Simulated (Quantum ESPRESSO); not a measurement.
# TiB2 (P6/mmm): functionals and potentials for phonons, part 2 of 4

Wanted: the same phonon run on TiB2 (P6/mmm) at several levels.

Quantum ESPRESSO 7.5; DFT LDA, scalar-relativistic, plane waves, PseudoDojo norm-conserving pseudopotentials.

So far. Step 2 (A probe with smearing): No gap opens on this mesh, so smearing is kept; the start stands at -11 GPa. Step 4 (Self-consistent run for the response): The cell stands at -0.012 GPa, close enough for phonons.

## (5) Linear response at Γ

At q = 0 one unit cell holds all displacements; symmetry groups them into irreducible representations that are solved one by one. With smeared occupations no response to a homogeneous field can be asked.

Contents of ph.in:

```
phonons
 &inputph
    prefix='x',
    outdir='./tmp',
    fildyn='g.dyn',
    tr2_ph=1.0d-18,
    alpha_mix(1)=0.4,
    nmix_ph=8,
 /
0.000000000000 0.000000000000 0.000000000000
```

On the command line:

```console
OMP_NUM_THREADS=1 mpirun -n 8 ph.x -nk 8 -in ph.in > ph.out
```

What it wrote:

```text
[banners, grids, parts of the stress and lines that vanish by symmetry left out]
[banner, memory and clock lines left out]
Program PHONON v.7.5

     ./tmp/x.save/

     IMPORTANT: XC functional enforced from input :
     Exchange-correlation= PW
                           (   1   4   0   0   0   0   0)
     Any further DFT definition will be discarded
     Please, verify this is what you really want

     G-vector sticks info

     Reading collected, re-writing distributed wavefunctions in ./tmp/

     Number and degeneracy of irreps per q-point
       N         xq(1)         xq(2)         xq(3)   N irreps
       1   0.000000000   0.000000000   0.000000000       6
        1   2   1   1   2   2

     Calculation of q =    0.0000000   0.0000000   0.0000000

     phonons

     bravais-lattice index     =            0
     lattice parameter (alat)  =       5.6578  a.u.
     unit-cell volume          =     165.5826 (a.u.)^3
     number of atoms/cell      =            3
     number of atomic types    =            2
     kinetic-energy cut-off    =      84.0000  Ry
     charge density cut-off    =     336.0000  Ry
     convergence threshold     =      1.0E-18
     beta                      =       0.4000
     number of iterations used =            8
     Exchange-correlation= PW
                           (   1   4   0   0   0   0   0)

     celldm(1)=    5.65779  celldm(2)=    0.00000  celldm(3)=    0.00000
     celldm(4)=    0.00000  celldm(5)=    0.00000  celldm(6)=    0.00000

     crystal axes: (cart. coord. in units of alat)
               a(1) = (  1.0000  0.0000  0.0000 )
               a(2) = ( -0.5000  0.8660  0.0000 )
               a(3) = (  0.0000  0.0000  1.0557 )

     reciprocal axes: (cart. coord. in units 2 pi/alat)
               b(1) = (  1.0000  0.5774 -0.0000 )
               b(2) = (  0.0000  1.1547  0.0000 )
               b(3) = (  0.0000 -0.0000  0.9472 )

     Atoms inside the unit cell:

     Cartesian axes

     site n.  atom      mass           positions (alat units)
        1  Ti     47.8670   tau(    1) = (    0.00000    0.00000    0.00000  )
        2  B      10.8100   tau(    2) = (   -0.00000    0.57735    0.52785  )
        3  B      10.8100   tau(    3) = (    0.50000    0.28868    0.52785  )

     Computing dynamical matrix for
                    q = (   0.0000000   0.0000000   0.0000000 )

     25 Sym.Ops. (with q -> -q+G )

     G cutoff =  272.4417  (  17207 G-vectors)     FFT grid: ( 36, 36, 36)

     number of k points=   189  Marzari-Vanderbilt smearing, width (Ry)=  0.0200

     PseudoPot. # 1 for Ti read from file:
     ./pseudo/Ti.upf
     Pseudo is Norm-conserving + core correction, Zval = 12.0
     Using radial grid of 1568 points,  6 beta functions with:
                l(1) =   0
                l(2) =   0
                l(3) =   1
                l(4) =   1
                l(5) =   2
                l(6) =   2

     PseudoPot. # 2 for B  read from file:
     ./pseudo/B.upf
     Pseudo is Norm-conserving + core correction, Zval =  3.0
     Using radial grid of 1498 points,  4 beta functions with:
                l(1) =   0
                l(2) =   0
                l(3) =   1
                l(4) =   1

     Mode symmetry, D_6h(6/mmm) point group:

     Atomic displacements:
     There are    6 irreducible representations

     Representation     1      1 modes -  To be done

     Representation     2      2 modes -  To be done

     Representation     3      1 modes -  To be done

     Representation     4      1 modes -  To be done

     Representation     5      2 modes -  To be done

     Representation     6      2 modes -  To be done

     Alpha used in Ewald sum =   2.8000

     Representation #   1 mode #   1

     Self-consistent Calculation
      iter #   1   av.it.:   5.4
      thresh= 1.000E-02 alpha_mix =  0.400 |ddv_scf|^2 =  4.522E-08
      iter #   2   av.it.:  11.4
      thresh= 2.127E-05 alpha_mix =  0.400 |ddv_scf|^2 =  1.107E-08
      iter #   3   av.it.:  11.8
      thresh= 1.052E-05 alpha_mix =  0.400 |ddv_scf|^2 =  1.493E-10
      iter #   4   av.it.:  11.3
      thresh= 1.222E-06 alpha_mix =  0.400 |ddv_scf|^2 =  1.545E-12
      iter #   5   av.it.:  12.0
      thresh= 1.243E-07 alpha_mix =  0.400 |ddv_scf|^2 =  8.675E-15
      iter #   6   av.it.:  12.3
      thresh= 9.314E-09 alpha_mix =  0.400 |ddv_scf|^2 =  1.013E-16
      iter #   7   av.it.:  12.0
      thresh= 1.006E-09 alpha_mix =  0.400 |ddv_scf|^2 =  1.205E-18
      iter #   8   av.it.:  12.2
      thresh= 1.098E-10 alpha_mix =  0.400 |ddv_scf|^2 =  2.802E-21

     End of self-consistent calculation

     Convergence has been achieved

     Representation #   2 modes #   2   3

     Self-consistent Calculation
      iter #   1   av.it.:   6.8
      thresh= 1.000E-02 alpha_mix =  0.400 |ddv_scf|^2 =  2.066E-07
      iter #   2   av.it.:  13.0
      thresh= 4.546E-05 alpha_mix =  0.400 |ddv_scf|^2 =  2.745E-08
      iter #   3   av.it.:  13.8
      thresh= 1.657E-05 alpha_mix =  0.400 |ddv_scf|^2 =  1.230E-10
      iter #   4   av.it.:  14.1
      thresh= 1.109E-06 alpha_mix =  0.400 |ddv_scf|^2 =  2.914E-12
      iter #   5   av.it.:  13.6
      thresh= 1.707E-07 alpha_mix =  0.400 |ddv_scf|^2 =  2.729E-13
      iter #   6   av.it.:  14.8
      thresh= 5.224E-08 alpha_mix =  0.400 |ddv_scf|^2 =  1.018E-15
[...]
End of self-consistent calculation

     Convergence has been achieved

     Representation #   3 mode #   4

     Self-consistent Calculation
[...]
End of self-consistent calculation

     Convergence has been achieved

     Representation #   4 mode #   5

     Self-consistent Calculation
[...]
End of self-consistent calculation

     Convergence has been achieved

     Representation #   5 modes #   6   7

     Self-consistent Calculation
[...]
End of self-consistent calculation

     Convergence has been achieved

     Representation #   6 modes #   8   9

     Self-consistent Calculation
[...]
iter #   3   av.it.:  14.1
      thresh= 7.348E-05 alpha_mix =  0.400 |ddv_scf|^2 =  7.036E-09
      iter #   4   av.it.:  15.1
      thresh= 8.388E-06 alpha_mix =  0.400 |ddv_scf|^2 =  3.978E-11
      iter #   5   av.it.:  14.2
      thresh= 6.307E-07 alpha_mix =  0.400 |ddv_scf|^2 =  7.050E-12
      iter #   6   av.it.:  14.8
      thresh= 2.655E-07 alpha_mix =  0.400 |ddv_scf|^2 =  2.911E-13
      iter #   7   av.it.:  14.6
      thresh= 5.395E-08 alpha_mix =  0.400 |ddv_scf|^2 =  6.106E-17
      iter #   8   av.it.:  13.7
      thresh= 7.814E-10 alpha_mix =  0.400 |ddv_scf|^2 =  1.978E-17
      iter #   9   av.it.:  14.7
      thresh= 4.447E-10 alpha_mix =  0.400 |ddv_scf|^2 =  4.533E-20

     End of self-consistent calculation

     Convergence has been achieved

     Number of q in the star =    1
     List of q in the star:
          1   0.000000000   0.000000000   0.000000000

     Diagonalizing the dynamical matrix

     q = (    0.000000000   0.000000000   0.000000000 )

 **************************************************************************
     freq (    1) =       0.048483 [THz] =       1.617233 [cm-1]
     freq (    2) =       0.071866 [THz] =       2.397201 [cm-1]
     freq (    3) =       0.071866 [THz] =       2.397201 [cm-1]
     freq (    4) =      16.082115 [THz] =     536.441619 [cm-1]
     freq (    5) =      16.082115 [THz] =     536.441619 [cm-1]
     freq (    6) =      16.186866 [THz] =     539.935716 [cm-1]
     freq (    7) =      17.162896 [THz] =     572.492573 [cm-1]
     freq (    8) =      27.600299 [THz] =     920.646882 [cm-1]
     freq (    9) =      27.600299 [THz] =     920.646882 [cm-1]
 **************************************************************************

     Mode symmetry, D_6h(6/mmm) point group:

     freq (   1-   1) =          1.6  [cm-1]   --> A_2u            I
     freq (   2-   3) =          2.4  [cm-1]   --> E_1u            I
     freq (   4-   5) =        536.4  [cm-1]   --> E_1u            I
     freq (   6-   6) =        539.9  [cm-1]   --> A_2u            I
     freq (   7-   7) =        572.5  [cm-1]   --> B_1g
     freq (   8-   9) =        920.6  [cm-1]   --> E_2g            R
```

Wall time 3.2 min (8 MPI ranks of Arm Neoverse V2, shared host); 26 min of CPU time.

Numbers from this step:

```
largest acoustic frequency at the zone centre before the sum rule : 2.4 cm⁻¹
highest optical zone-centre mode (no LO-TO term)                  : 920.6 cm⁻¹
lowest optical zone-centre mode                                   : 536.4 cm⁻¹
```

The acoustic modes at Γ come out as far as 2.4 cm⁻¹ from zero, where they should vanish, a small numerical error.

## (6) Zone-centre analysis

A rigid shift of the crystal must cost nothing, but grids and finite bases break this; the acoustic sum rule is imposed before the matrix is diagonalised again.

Contents of dynmat.in:

```
 &input
    fildyn='g.dyn',
    asr='crystal',
    fileig='dynmat.eig',
 /
```

On the command line:

```console
dynmat.x -in dynmat.in > dynmat.out
```

What it wrote:

```text
[banner, memory and clock lines left out]
Program DYNMAT v.7.5

     Reading Dynamical Matrix from file g.dyn
     ...Force constants read
     ...epsilon and Z* not read (not found on file)
     Acoustic Sum Rule: || Z*(ASR) - Z*(orig)|| =    0.000000E+00
     Acoustic Sum Rule: ||dyn(ASR) - dyn(orig)||=    2.632191E-05
     A direction for q was not specified:TO-LO splitting will be absent

     Polarizability (A^3 units)
     multiply by 1.000000 for Clausius-Mossotti correction
         0.000000    0.000000    0.000000
         0.000000    0.000000    0.000000
         0.000000    0.000000    0.000000

     IR activities are in (D/A)^2/amu units

# mode   [cm-1]    [THz]      IR
    1     -0.00   -0.0000    0.0000
    2      0.00    0.0000    0.0000
    3      0.00    0.0000    0.0000
    4    536.45   16.0823    0.0000
    5    536.45   16.0823    0.0000
    6    539.94   16.1870    0.0000
    7    572.49   17.1629    0.0000
    8    920.65   27.6003    0.0000
    9    920.65   27.6003    0.0000

[end of the log left out, with the tail of the file of modes that dynmat.x writes under the same name]
```

The job ended after 0.47 s (1 thread).

Numbers from this step:

```
lowest optical zone-centre mode : 536.5 cm⁻¹
```

Unit eigenvectors of the mass-weighted matrix after the sum rule; no LO-TO term. Modes at Γ, with each element's share of the kinetic energy:

```tsv
mode	frequency (cm⁻¹)	symmetry	Ti %	B %
1	0.0	acoustic	69	31
2	0.0	acoustic	69	31
3	0.0	acoustic	69	31
4	536.4	E1u	31	69
5	536.4	E1u	31	69
6	539.9	A2u	31	69
7	572.5	B1g	0	100
8	920.6	E2g	0	100
9	920.6	E2g	0	100
```

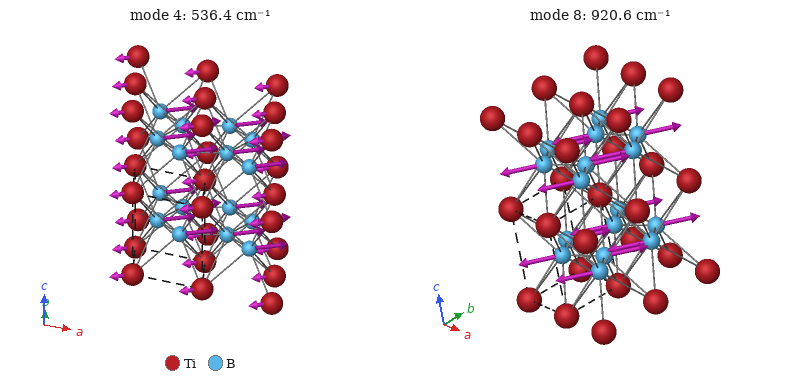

Displacement patterns of modes 4 and 8 at Γ; arrows are exaggerated. 2×2×2 cells are drawn. Some periodic images of atoms are drawn too.

The rule moves no optical mode by more than 0.1 cm⁻¹.

## (7) Relaxing the cell and atoms, PBE, PseudoDojo NC

Each level has its own equilibrium cell, and frequencies belong to that cell.

The potential files change with the level, under the same file names as before.

This step: DFT PBE, scalar-relativistic, plane waves, PseudoDojo norm-conserving pseudopotentials (Quantum ESPRESSO 7.5).

Contents of relax.in:

```
 &control
    calculation='vc-relax',
    prefix='x',
    outdir='./tmp',
    pseudo_dir='./pseudo',
    tprnfor=.true.,
    tstress=.true.,
    forc_conv_thr=2.0d-05,
    etot_conv_thr=1.0d-07,
    nstep=40,
 /
 &system
    ibrav=0,
    nat=3,
    ntyp=2,
    ecutwfc=101,
    occupations='smearing',
    smearing='mv',
    degauss=0.02,
 /
 &electrons
    conv_thr=1.0d-11,
    mixing_beta=0.7,
    electron_maxstep=100,
 /
 &ions
 /
 &cell
    press_conv_thr=0.2,
 /
ATOMIC_SPECIES
 Ti     47.8670  Ti.upf
 B      10.8100  B.upf
CELL_PARAMETERS angstrom
     2.993974625    0.000000000    0.000000000
    -1.496987312    2.592858084    0.000000000
     0.000000000    0.000000000    3.160757846
ATOMIC_POSITIONS crystal
 Ti     0.000000000   0.000000000   0.000000000
 B      0.333333333   0.666666667   0.500000000
 B      0.666666667   0.333333333   0.500000000
K_POINTS automatic
 15 15 12 0 0 0
```

On the command line:

```console
OMP_NUM_THREADS=1 mpirun -n 8 pw.x -nk 8 -in relax.in > relax.out
```

What it wrote:

```text
[banners, grids, parts of the stress and lines that vanish by symmetry left out]
[banner, memory and clock lines left out]
Program PWSCF v.7.5

[...]
kinetic-energy cutoff     =     101.0000  Ry
     charge density cutoff     =     404.0000  Ry
     scf convergence threshold =      1.0E-11
[...]
energy convergence thresh.=      1.0E-07
     force convergence thresh. =      2.0E-05
     press convergence thresh. =      2.0E-01
     Exchange-correlation= PBE
                           (   1   4   3   4   0   0   0)
[...]
24 Sym. Ops., with inversion, found
[...]
number of k points=   189  Marzari-Vanderbilt smearing, width (Ry)=  0.0200
[...]
End of self-consistent calculation
[...]
the Fermi energy is    15.9403 ev
!    total energy              =    -130.70628450 Ry
[...]
scf convergence threshold =      1.0E-13
[...]
press convergence thresh. =      2.0E-01
     Exchange-correlation= PBE
                           (   1   4   3   4   0   0   0)
[...]
24 Sym. Ops., with inversion, found
[...]
number of k points=   189  Marzari-Vanderbilt smearing, width (Ry)=  0.0200
[...]
End of self-consistent calculation
[...]
the Fermi energy is    15.2010 ev
!    total energy              =    -130.70933615 Ry
[...]
convergence has been achieved in  14 iterations
[...]
atom    1 type  1   force =     0.00000000   -0.00000000   -0.00000000
     atom    2 type  2   force =     0.00000000    0.00000000    0.00000000
     atom    3 type  2   force =    -0.00000000    0.00000000   -0.00000000
     Total force =     0.000000     Total SCF correction =     0.000000
[...]
total   stress  (Ry/bohr**3)                   (kbar)     P=       -0.00
[...]
XML data file, charge density, pseudopotentials, collected wavefunctions
```

Run time: 85 s. Hardware: 8 MPI ranks; 11 min of CPU time.

Step by step:

```tsv
step	energy less that of the first step (eV)	largest force (eV/Å)	pressure (GPa)	volume (Å³)
1	0.0000	0.0000	12.17	24.54
2	-0.0344	0.0000	-4.32	26.09
3	-0.0413	0.0000	-0.27	25.68
4	-0.0414	0.0000	0.04	25.65
5	-0.0414	0.0000	0.01	25.66
6	-0.0414	0.0000	0.00	25.66
7	-0.0415	0.0000	0.00	25.66
```

```tsv
conventional cell, symmetrised	before	after	change
a (Å)	2.994	3.031	+1.2 %
b (Å)	2.994	3.031	+1.2 %
c (Å)	3.161	3.225	+2.0 %
volume (Å³/atom)	8.18	8.55	+4.6 %
```

The relaxed structure:

```
Ti B
1.0
     3.03132    0.00000    0.00000
    -1.51566    2.62520    0.00000
     0.00000    0.00000    3.22458
Ti B
1 2
Direct
  0.00000 0.00000 0.00000
  0.33333 0.66667 0.50000
  0.66667 0.33333 0.50000
```

This step gave:

```yaml
volume_per_atom: 8.554 Å³
pressure: 0 GPa
```

The volume changes by +4.6 % from the cell with which this run began.

## (8) Ground state, PBE, PseudoDojo NC

Contents of scf.in:

```
 &control
    calculation='scf',
    prefix='x',
    outdir='./tmp',
    pseudo_dir='./pseudo',
    tprnfor=.true.,
    tstress=.true.,
 /
 &system
    ibrav=0,
    nat=3,
    ntyp=2,
    ecutwfc=84.0,
    occupations='smearing',
    smearing='mv',
    degauss=0.02,
 /
 &electrons
    conv_thr=1.0d-12,
    mixing_beta=0.7,
    electron_maxstep=100,
 /
ATOMIC_SPECIES
 Ti     47.8670  Ti.upf
 B      10.8100  B.upf
CELL_PARAMETERS angstrom
     3.031319243    0.000000000    0.000000000
    -1.515659621    2.625199472    0.000000000
     0.000000000    0.000000000    3.224582893
ATOMIC_POSITIONS crystal
 Ti     0.000000000   0.000000000   0.000000000
 B      0.333333333   0.666666667   0.500000000
 B      0.666666667   0.333333333   0.500000000
K_POINTS automatic
 15 15 12 0 0 0
```

On the command line:

```console
OMP_NUM_THREADS=1 mpirun -n 8 pw.x -nk 8 -in scf.in > scf.out
```

What it wrote:

```text
[banners, grids, parts of the stress and lines that vanish by symmetry left out]
[banner, memory and clock lines left out]
Program PWSCF v.7.5

[...]
kinetic-energy cutoff     =      84.0000  Ry
     charge density cutoff     =     336.0000  Ry
     scf convergence threshold =      1.0E-12
[...]
Exchange-correlation= PBE
                           (   1   4   3   4   0   0   0)
[...]
24 Sym. Ops., with inversion, found
[...]
number of k points=   189  Marzari-Vanderbilt smearing, width (Ry)=  0.0200
[...]
End of self-consistent calculation
[...]
the Fermi energy is    15.2010 ev
!    total energy              =    -130.70930405 Ry
[...]
convergence has been achieved in  13 iterations
[...]
atom    1 type  1   force =     0.00000000    0.00000000    0.00000000
     atom    2 type  2   force =     0.00000000    0.00000000    0.00000000
     atom    3 type  2   force =     0.00000000    0.00000000    0.00000000
     Total force =     0.000000     Total SCF correction =     0.000000
[...]
total   stress  (Ry/bohr**3)                   (kbar)     P=        0.00
[...]
XML data file, charge density, pseudopotentials, collected wavefunctions
```

Wall time 13 s (8 MPI ranks); 1.8 min of CPU time.

## (9) Linear response at Γ, PBE, PseudoDojo NC

It starts from a fresh copy of the ground state of step 8.

ph.in is that of step 5.

On the command line:

```console
OMP_NUM_THREADS=1 mpirun -n 8 ph.x -nk 8 -in ph.in > ph.out
```

What it wrote:

```text
[banners, grids, parts of the stress and lines that vanish by symmetry left out]
[banner, memory and clock lines left out]
Program PHONON v.7.5

[...]
Exchange-correlation= PBE
                           (   1   4   3   4   0   0   0)
[...]
kinetic-energy cut-off    =      84.0000  Ry
     charge density cut-off    =     336.0000  Ry
     convergence threshold     =      1.0E-18
[...]
Exchange-correlation= PBE
                           (   1   4   3   4   0   0   0)
[...]
q = (   0.0000000   0.0000000   0.0000000 )
     25 Sym.Ops. (with q -> -q+G )
     G cutoff =  279.2805  (  17999 G-vectors)     FFT grid: ( 36, 36, 36)
     number of k points=   189  Marzari-Vanderbilt smearing, width (Ry)=  0.0200
[...]
Mode symmetry, D_6h(6/mmm) point group:
[...]
Representation #   1 mode #   1
[...]
End of self-consistent calculation
     Convergence has been achieved
     Representation #   2 modes #   2   3
[...]
Convergence has been achieved
     Representation #   6 modes #   8   9
[...]
End of self-consistent calculation
     Convergence has been achieved
[...]
q = (    0.000000000   0.000000000   0.000000000 )
[...]
freq (    1) =      -0.050610 [THz] =      -1.688161 [cm-1]
     freq (    2) =      -0.050610 [THz] =      -1.688161 [cm-1]
     freq (    3) =       0.026252 [THz] =       0.875660 [cm-1]
     freq (    4) =      15.322075 [THz] =     511.089424 [cm-1]
     freq (    5) =      15.322075 [THz] =     511.089424 [cm-1]
     freq (    6) =      15.380388 [THz] =     513.034526 [cm-1]
     freq (    7) =      16.581575 [THz] =     553.101814 [cm-1]
     freq (    8) =      26.603274 [THz] =     887.389693 [cm-1]
     freq (    9) =      26.603274 [THz] =     887.389693 [cm-1]
[...]
Mode symmetry, D_6h(6/mmm) point group:
     freq (   1-   2) =         -1.7  [cm-1]   --> E_1u            I
     freq (   3-   3) =          0.9  [cm-1]   --> A_2u            I
     freq (   4-   5) =        511.1  [cm-1]   --> E_1u            I
     freq (   6-   6) =        513.0  [cm-1]   --> A_2u            I
     freq (   7-   7) =        553.1  [cm-1]   --> B_1g
     freq (   8-   9) =        887.4  [cm-1]   --> E_2g            R
```

The job ended after 3.5 min (8 MPI ranks).

This step gave:

| Quantity | Value |
| --- | --- |
| largest acoustic frequency at the zone centre before the sum rule | -1.69 cm⁻¹ |
| highest optical zone-centre mode (no LO-TO term) | 887.4 cm⁻¹ |
| lowest optical zone-centre mode | 511.1 cm⁻¹ |

The acoustic modes at Γ come out as far as 1.7 cm⁻¹ from zero, where they should vanish, a small numerical error.

## (10) Modes with the sum rule, PBE, PseudoDojo NC

dynmat.in is that of step 6.

On the command line:

```console
dynmat.x -in dynmat.in > dynmat.out
```

What it wrote:

```text
[banners, grids, parts of the stress and lines that vanish by symmetry left out]
[banner, memory and clock lines left out]
Program DYNMAT v.7.5

     Reading Dynamical Matrix from file g.dyn
     ...Force constants read
     ...epsilon and Z* not read (not found on file)
     Acoustic Sum Rule: || Z*(ASR) - Z*(orig)|| =    0.000000E+00
     Acoustic Sum Rule: ||dyn(ASR) - dyn(orig)||=    1.711004E-05
     A direction for q was not specified:TO-LO splitting will be absent

     Polarizability (A^3 units)
     multiply by 1.000000 for Clausius-Mossotti correction
         0.000000    0.000000    0.000000
         0.000000    0.000000    0.000000
         0.000000    0.000000    0.000000

     IR activities are in (D/A)^2/amu units

# mode   [cm-1]    [THz]      IR
    1     -0.00   -0.0000    0.0000
    2      0.00    0.0000    0.0000
[...]
8    887.39   26.6033    0.0000
    9    887.39   26.6033    0.0000

[end of the log left out, with the tail of the file of modes that dynmat.x writes under the same name]
```

Elapsed: 0.47 s, on 1 thread.

Unit eigenvectors of the mass-weighted matrix after the sum rule; no LO-TO term. Modes at Γ, with each element's share of the kinetic energy:

```tsv
mode	frequency (cm⁻¹)	Ti %	B %
1	0.0	69	31
2	0.0	69	31
3	0.0	69	31
4	511.1	31	69
5	511.1	31	69
6	513.0	31	69
7	553.1	0	100
8	887.4	0	100
9	887.4	0	100
```

With PBE and PseudoDojo NC the highest optical mode lies at 887 cm⁻¹, -3.6 % from the first level, in a cell 4.6 % larger.

(Continued in part 3 of 4.)

[Host names and launcher messages were left out of these logs when they were recorded.]

[Logs are printed without paths, hosts, clocks, repeated set-up lines and the standing remarks that a program may print on its own settings, such as how far it seeks lower states.]

[Hosts, paths, dates, database ids (printed as entryN), source tags and the programs' standing remarks are cut or masked in the printed files.]
